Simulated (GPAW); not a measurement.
# Energy loss in NaH at growing momentum

NaH (space group Fm3̄m, No. 225), with a = 4.880 Å. GPAW computed the loss function with PBE in the random-phase approximation, with local fields, on 12 × 12 × 12 k-points and with Lorentzian lines of 0.40 eV full width. Each curve belongs to one momentum that the fast electron hands over, and is widened by a Gaussian of 0.8 eV, much as a spectrometer would do.

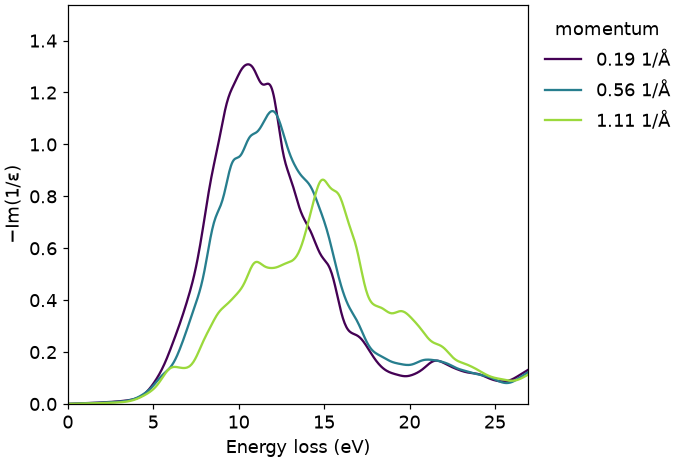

| momentum (1/Å) | highest point (eV) | its height |
| --- | --- | --- |
| 0.19 | 10.6 | 1.31 |
| 0.56 | 12.0 | 1.13 |
| 1.11 | 15.0 | 0.86 |

The highest point moves up with momentum, from 10.6 to 15.0 eV. Such a step can come from weight that passes from one maximum to another, rather than from one excitation that shifts. The momentum points along a body diagonal of the cube.

Small ripples in the curves can come from the mesh. PBE's too small a gap and the missing excitons shift and reshape the losses near the onset.

Wall times in the study that this comes from, which may hold more runs than are used here (GPAW, PBE, NaH, 2 atoms, cutoff 500 eV), all on 1 thread of Arm Neoverse V1, shared host:

| run | k-mesh | local-field cutoff | wall time |
| --- | --- | --- | --- |
| SCF | 8×8×8 | – | 4.8 s |
| states at fixed density | 12×12×12 | – | 23 s |
| loss spectrum | 12×12×12 | 60 eV | 15 s |

Each time is that of one step. Some steps read the files of earlier runs, which need not all be listed here.
